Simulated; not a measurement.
# The refractive index n and extinction coefficient k of CuI

Marshite (CuI), cubic, space group F4̄3m (No. 216), a = 6.063 Å. The response was computed with r²SCAN, from independent transitions between the bands, on a mesh of 10 × 10 × 10 k-points with the bands interpolated in between, with Gaussian lines of 0.17 eV full width. The curves follow from the dielectric function.

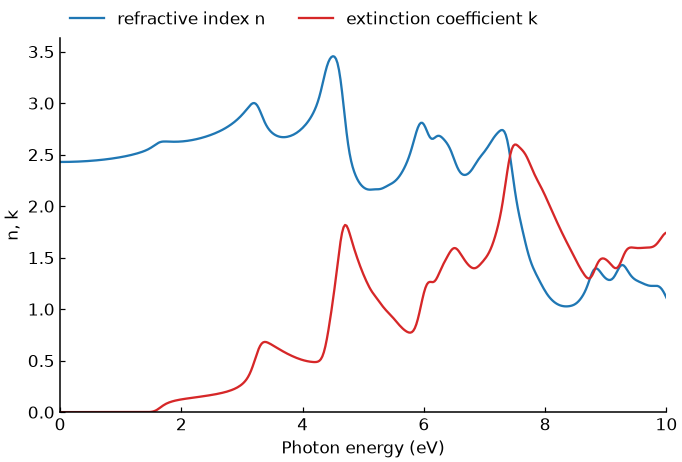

Far below the gap n is 2.43, and at 1 eV it has grown to 2.48. The smallest vertical gap is 1.61 eV. n is largest at 4.5 eV, with 3.46. k, which sets how fast the wave dies away, is largest at 7.5 eV (2.60).

The attraction between electron and hole is left out; it would move strength to lower energies. Local fields are left out too. Two errors of the gap work against each other: r²SCAN as a rule makes it too small, and leaving out spin–orbit coupling, which is sizeable for I, as a rule makes it too large.

Measured cost: 45 s on 4 threads of Arm Neoverse N1, shared host (SCF, optical response and bands, r2SCAN, CuI, 2 atoms, k-mesh 6×6×6, cutoff 500 eV, dense mesh 10×10×10).
